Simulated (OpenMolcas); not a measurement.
# Ag³⁺ among point charges: CASSCF and CASPT2 levels and susceptibility

Aim: the splitting of the states of Ag³⁺ in the field of 6 point charges, its lowest levels with spin-orbit coupling and its magnetic susceptibility.

The numbers are computed with OpenMolcas 26.06 (state-averaged CASSCF and CASPT2, spin-orbit coupling by RASSI with atomic mean-field integrals), except any that are marked as measured or tabulated.

## 1. The system

- Species: Ag³⁺ (silver, Z = 47, 44 electrons)
- Basis: ANO-RCC-VDZP [6s5p3d1f], 43 functions
- Scalar Hamiltonian: DKH2, point nucleus
- Inactive shells: 1s 2s 2p 3s 3p 3d 4s 4p
- Active space: 8 electrons in 5 orbitals (4d)
- Some configurations of this space: 4d8
- Orbitals: optimised for each spin and parity, averaged over all roots

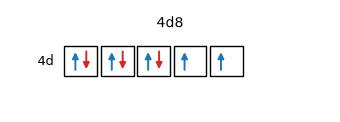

Occupation of the outer shells (arrows by Hund's rule).

The ion sits among 6 point charges of -1.36 e arranged as a tetragonal octahedron (D4h), 2.01 Å from the ion, with the axial distance 2.131 Å.

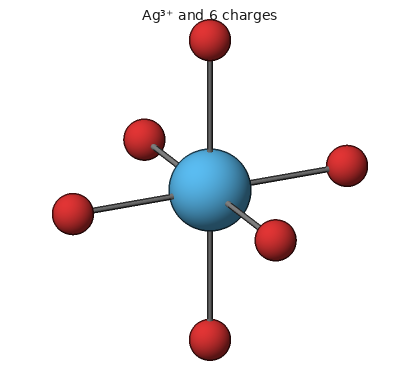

The ion and the point charges (red).

Each step is its own input file, run in one work folder so that later steps find the files of earlier ones. Labels, J, g values, rates, χT and fits are worked out afterwards by a script from the matrices that RASSI stores. The input lists half of the charges; inversion (Group=XYZ) makes the rest.

## 2. One- and two-electron integrals

a.inp

```
&GATEWAY
Coord
1

Ag 0.0 0.0 0.0
Basis=ANO-RCC-VDZP
Group=XYZ
NoMove
AngMom=0.0 0.0 0.0
AMFI
XField
3 Angstrom 0
2.010000 0.000000 0.000000 -1.360000
0.000000 2.010000 0.000000 -1.360000
0.000000 0.000000 2.130600 -1.360000
&SEWARD
```

Launch:

```console
> OMP_NUM_THREADS=1 MOLCAS_MEM=1689 MOLCAS_PROJECT=a pymolcas a.inp > a.log
```

Standard output:

```text
Basis set label: AG.ANO-RCC...6S5P3D1F.

      Electronic valence basis set:
      ------------------
      Associated Effective Charge  47.000000 au
      Associated Actual Charge     47.000000 au
      Nuclear Model: Point charge

      Shell  nPrim  nBasis  Cartesian Spherical Contaminant
         s      21       6        X
         p      18       5        X
         d      13       3                 X
         f       6       1                 X
                  Relativistic Douglas-Kroll-Hess integrals:
                    - DKH order of Hamiltonian: 2
                    - DKH order of Properties : 0
                  Atomic mean-field integrals
```

## 3. CASSCF: triplets of even parity, 10 roots

a.inp

```
&RASSCF
FileOrb=start.orb
Symmetry=1
Spin=3
nActEl=8 0 0
Inactive=9 9
Ras2=5 0
CIRoot=10 10 1
SDav=10
CIMx=300
Iter=120 100
PrWF=0.3
OrbListing=Nothing
MaxOrb=0
>>> COPY $Project.JobIph JOB001
```

Launch:

```console
> OMP_NUM_THREADS=1 MOLCAS_MEM=1689 MOLCAS_PROJECT=a pymolcas a.inp > a.log
```

start.orb holds the contracted functions of the basis, ordered by shell, or the orbitals of the step before.

Standard output, cut to the lines that bear on the results:

```text
[...]
      Number of active orbitals                  5
[...]
      Spin quantum number                      1.0
[...]
      Active orbitals                            5   0
[...]
      Number of CSFs                            10
      Number of root(s) required                10
[...]
      Convergence after  8 iterations
[...]
      Natural orbitals and occupation numbers for root  1
      sym 1:   2.000000   2.000000   1.000000   2.000000   1.000000
      Natural orbitals and occupation numbers for root  2
      sym 1:   2.000000   1.011271   1.988729   1.988729   1.011271
      Natural orbitals and occupation numbers for root  3
      sym 1:   2.000000   1.988729   1.988729   1.011271   1.011271
::    RASSCF root number  1 Total energy:  -5316.00947092
::    RASSCF root number  2 Total energy:  -5315.99098956
::    RASSCF root number  3 Total energy:  -5315.99098956
[...]
::    RASSCF root number  7 Total energy:  -5315.97457210
::    RASSCF root number  8 Total energy:  -5315.91892189
::    RASSCF root number  9 Total energy:  -5315.91247304
::    RASSCF root number 10 Total energy:  -5315.91247304
```

## 4. CASSCF: singlets of even parity, 15 roots

a.inp

```
&RASSCF
FileOrb=start.orb
Symmetry=1
Spin=1
nActEl=8 0 0
Inactive=9 9
Ras2=5 0
CIRoot=15 15 1
SDav=15
CIMx=300
Iter=120 100
PrWF=0.3
OrbListing=Nothing
MaxOrb=0
>>> COPY $Project.JobIph JOB002
```

Standard output, cut to the lines that bear on the results:

```text
[...]
      Number of active orbitals                  5
[...]
      Spin quantum number                      0.0
[...]
      Active orbitals                            5   0
[...]
      Number of CSFs                            15
      Number of root(s) required                15
[...]
      Convergence after  7 iterations
[...]
      Natural orbitals and occupation numbers for root  1
      sym 1:   1.943224   1.406965   1.943224   1.901509   0.805079
      Natural orbitals and occupation numbers for root  2
      sym 1:   2.000000   1.907732   1.092268   1.907732   1.092268
      Natural orbitals and occupation numbers for root  3
      sym 1:   1.218170   1.781830   2.000000   1.781830   1.218170
::    RASSCF root number  1 Total energy:  -5315.94084596
::    RASSCF root number  2 Total energy:  -5315.93925312
::    RASSCF root number  3 Total energy:  -5315.92456290
[...]
::    RASSCF root number 12 Total energy:  -5315.88455108
::    RASSCF root number 13 Total energy:  -5315.88326192
::    RASSCF root number 14 Total energy:  -5315.88062073
::    RASSCF root number 15 Total energy:  -5315.75122739
```

## 5. RASSI: spin-orbit coupling between the states

a.inp

```
&RASSI
NrOfJobIphs=2 10 15
1 2 3 4 5 6 7 8 9 10
1 2 3 4 5 6 7 8 9 10 11 12 13 14 15
IphNames
JOB001
JOB002
EJob
SpinOrbit
DIPRint=1.0
SOCoupling=1000.0
Subsets=2
Property=9
'ANGMOM' 1 'ANGMOM' 2 'ANGMOM' 3 'MLTPL  1' 1 'MLTPL  1' 2 'MLTPL  1' 3
'AMFI' 1 'AMFI' 2 'AMFI' 3
SOProperty=3
'ANGMOM' 1 'ANGMOM' 2 'ANGMOM' 3
```

Standard output:

```text
SPIN-FREE ENERGIES:
  (Shifted by EMIN (a.u.) =      -5316.0094709174)

 SF State       Relative EMIN(au)   Rel lowest level(eV)    D:o, cm**(-1)      L_eff

     1             0.0000000000        0.0000000000              0.0000         3.0
     2             0.0184813562        0.5029033216           4056.1888         3.0
     3             0.0184813562        0.5029033216           4056.1888         3.0
     4             0.0212763585        0.5789592093           4669.6209         3.0
     5             0.0337978097        0.9196852546           7417.7618         2.9
     6             0.0348988201        0.9496452746           7659.4057         3.0
     7             0.0348988201        0.9496452746           7659.4057         3.0
    11             0.0686249594        1.8673802770          15061.4377         2.4
    12             0.0702177973        1.9107236040          15411.0252         2.4
    13             0.0849080148        2.3104647874          18635.1553         2.2
    14             0.0849080148        2.3104647874          18635.1553         2.2
    15             0.0877633247        2.3881617254          19261.8233         2.2
     8             0.0905490310        2.4639646560          19873.2152         1.2
    10             0.0969978725        2.6394465734          21288.5723         1.0
     9             0.0969978725        2.6394465734          21288.5723         1.0
    16             0.1049971471        2.8571179233          23044.2101         4.0
    17             0.1066916289        2.9032271234          23416.1059         3.9
    18             0.1168583739        3.1798783493          25647.4485         4.0
    19             0.1168583739        3.1798783493          25647.4485         4.0
    20             0.1220547760        3.3212796541          26787.9270         3.9
    21             0.1249198333        3.3992418340          27416.7344         3.9
    22             0.1249198333        3.3992418340          27416.7344         3.9
    23             0.1262089965        3.4343217524          27699.6730         3.8
    24             0.1288501837        3.5061921175          28279.3466         3.9
    25             0.2582435238        7.0271642722          56677.9022         0.2
     Dipole printing threshold changed to   1.00000000E+00
Eigenvalues of complex Hamiltonian:
   -----------------------------------
  (Shifted by EMIN (a.u.) =      -5316.0094709174)

 SO State       Relative EMIN(au)   Rel lowest level(eV)    D:o, cm**(-1)     J-value

     1            -0.0071551335        0.0000000000              0.0000         2.9
     2            -0.0071551335        0.0000000000              0.0000         2.9
     3            -0.0071412116        0.0003788342              3.0555         3.3
     4             0.0070012643        0.3852152082           3106.9702         2.5
     5             0.0089817007        0.4391056291           3541.6257         1.8
     6             0.0102815351        0.4744759233           3826.9064         3.4
     7             0.0126270255        0.5382999679           4341.6820         3.5
     8             0.0126270255        0.5382999679           4341.6820         3.5
     9             0.0199390215        0.7372695165           5946.4797         3.4
    10             0.0224342589        0.8051683859           6494.1210         2.2
    11             0.0224342589        0.8051683859           6494.1210         2.2
    12             0.0238163472        0.8427769238           6797.4543         2.1
    13             0.0238806542        0.8445268057           6811.5681         2.4
    14             0.0318285301        1.0607995287           8555.9252         2.4
    15             0.0318285301        1.0607995287           8555.9252         2.4
    16             0.0344405587        1.1318764464           9129.1992         2.9
    17             0.0399876805        1.2828213193          10346.6517         2.0
    18             0.0408136344        1.3052966719          10527.9277         1.3
    19             0.0418366478        1.3331342828          10752.4531         1.8
    20             0.0434809507        1.3778780455          11113.3359         2.0
    21             0.0434809507        1.3778780455          11113.3359         2.0
    22             0.0723267942        2.1628134355          17444.2668         2.0
    23             0.0727272616        2.1737107077          17532.1592         1.4
    24             0.0748188183        2.2306248638          17991.2028         1.8
    25             0.0748188183        2.2306248638          17991.2028         1.8
    26             0.0776890154        2.3087269054          18621.1383         1.1
    27             0.0918306098        2.6935392946          21724.8595         1.9
    28             0.0968787508        2.8309062081          22832.7984         1.4
    29             0.0977549270        2.8547481768          23025.0968         1.1
    30             0.0977549270        2.8547481768          23025.0968         1.1
    31             0.1006873484        2.9345434289          23668.6890         0.7
    32             0.1013726582        2.9531916572          23819.0971         1.0
    33             0.1029044276        2.9948732261          24155.2816         1.8
    34             0.1029044276        2.9948732261          24155.2816         1.8
    35             0.1052330887        3.0582393249          24666.3636         1.4
    36             0.1060425596        3.0802661477          24844.0220         1.5
    37             0.1091941403        3.1660250283          25535.7140         2.5
    38             0.1180600613        3.4072790283          27481.5587         3.6
    39             0.1180600613        3.4072790283          27481.5587         3.6
    40             0.1233797919        3.5520362735          28649.1046         3.3
    41             0.1259336043        3.6215290493          29209.6017         3.1
Weights of the five most important spin-orbit-free states for each spin-orbit state.

 SO State  Total energy (au)           Spin-free states, spin, and weights
 -------------------------------------------------------------------------------------------------------
    1        -0.007155       1 1.0  0.7942    4 1.0  0.0861    3 1.0  0.0619    2 1.0  0.0470    5 1.0  0.0039
    2        -0.007155       1 1.0  0.7942    4 1.0  0.0861    2 1.0  0.0619    3 1.0  0.0470    5 1.0  0.0039
    3        -0.007141       1 1.0  0.7985    2 1.0  0.0898    3 1.0  0.0898    7 1.0  0.0081    6 1.0  0.0081
    4         0.007001       3 1.0  0.4296    2 1.0  0.4296    5 1.0  0.0759    6 1.0  0.0261    7 1.0  0.0261
    5         0.008982       3 1.0  0.4101    2 1.0  0.4101    6 1.0  0.0858    7 1.0  0.0858   16 0.0  0.0079
    6         0.010282       4 1.0  0.5231    2 1.0  0.1219    3 1.0  0.1219    7 1.0  0.1084    6 1.0  0.1084
    7         0.012627       3 1.0  0.3266    4 1.0  0.3186    5 1.0  0.1472    7 1.0  0.1162    2 1.0  0.0453
    8         0.012627       2 1.0  0.3266    4 1.0  0.3186    5 1.0  0.1472    6 1.0  0.1162    3 1.0  0.0453
    9         0.019939       5 1.0  0.4324    7 1.0  0.2769    6 1.0  0.2769   17 0.0  0.0080   11 0.0  0.0027
   10         0.022434       4 1.0  0.3258    3 1.0  0.1913    1 1.0  0.1813    2 1.0  0.1588    7 1.0  0.0534
   11         0.022434       4 1.0  0.3258    2 1.0  0.1913    1 1.0  0.1813    3 1.0  0.1588    6 1.0  0.0534
   12         0.023816       2 1.0  0.3217    3 1.0  0.3217    1 1.0  0.1866    7 1.0  0.0754    6 1.0  0.0754
```

Time for these steps: 5.1 s (1 thread of Arm Neoverse V1, shared host).

States without spin-orbit coupling:

```tsv
state	degeneracy	E (cm-1)	free-ion L (%)
3B1	1	0	F (100)
3E	2	4056	F (100)
3B2	1	4670	F (100)
3A2	1	7418	F (95)
3E	2	7659	F (99)
1A1	1	15061	D (83)
1B1	1	15411	D (84)
1E	2	18635	D (93)
1B2	1	19262	D (93)
3A2	1	19873	P (95)
3E	2	21289	P (99)
1A2	1	23044	G (100)
1A1	1	23416	G (91)
1E	2	25647	G (97)
1A1	1	26788	G (91)
1E	2	27417	G (96)
1B1	1	27700	G (84)
1B2	1	28279	G (93)
1A1	1	56678	S (99)
```

With spin-orbit coupling:

```tsv
E (cm-1)	Degeneracy	Label	2S+1	g
0.0	2	E	3	0.00 0.00 5.93
3.1	1	B2	3	
3107	1	A1	3	
3542	1	A2	3	
3827	1	B1	3	
4342	2	E	3	0.00 0.00 0.08
5946	1	A1	3	
6494	2	E	3	0.00 0.00 2.31
6797	1	B2	3	
6812	1	B1	3	
8556	2	E	3	0.00 0.00 1.03
9129	1	A2	3	
10347	1	A1	3	
10528	1	B1	3	
10752	1	B2	3	
11113	2	E	3	0.00 0.00 1.45
17444	1	A1	1	
17532	1	B1	1	
17991	2	E	3	0.00 0.00 2.48
18621	1	B2	3	
21725	1	A1	3	
22833	1	B1	3	
23025	2	E	3	0.00 0.00 3.05
23669	1	A1	3
```

Principal g values are given for doublets only; a zero marks a field direction without first-order Zeeman splitting.

Powder χT (cm³ K/mol): 1.93 at 2 K, 2.19 at 5 K, 2.25 at 10 K, 2.27 at 20 K, 2.30 at 50 K, 2.32 at 100 K, 2.34 at 150 K, 2.37 at 200 K, 2.39 at 250 K, 2.42 at 300 K.

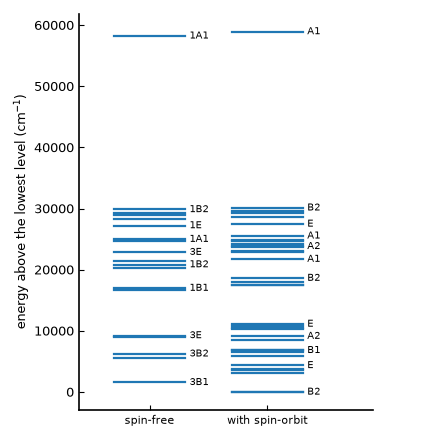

The states in the field without (left) and with (right) spin-orbit coupling.

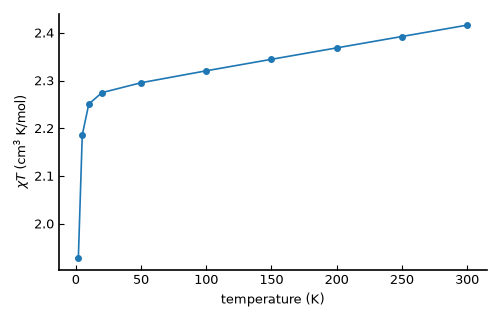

χT against temperature.

Orbitals of the lowest block (energies include the constant potential of the surroundings):

```tsv
shell	space	energy (hartree)	mean occupation	⟨r²⟩ (bohr²)
1s	inactive	-941.3134	2.000	0.00127
2s	inactive	-141.2113	2.000	0.0213
2p	inactive	-126.4359	6.000	0.0169
3s	inactive	-26.7210	2.000	0.154
3p	inactive	-21.7295	6.000	0.155
3d	inactive	-13.8338	10.000	0.142
4s	inactive	-3.6130	2.000	0.948
4p	inactive	-2.0615	6.000	1.12
4d	RAS2		8.000	1.94
```

(Continued in part 2 of 2.)
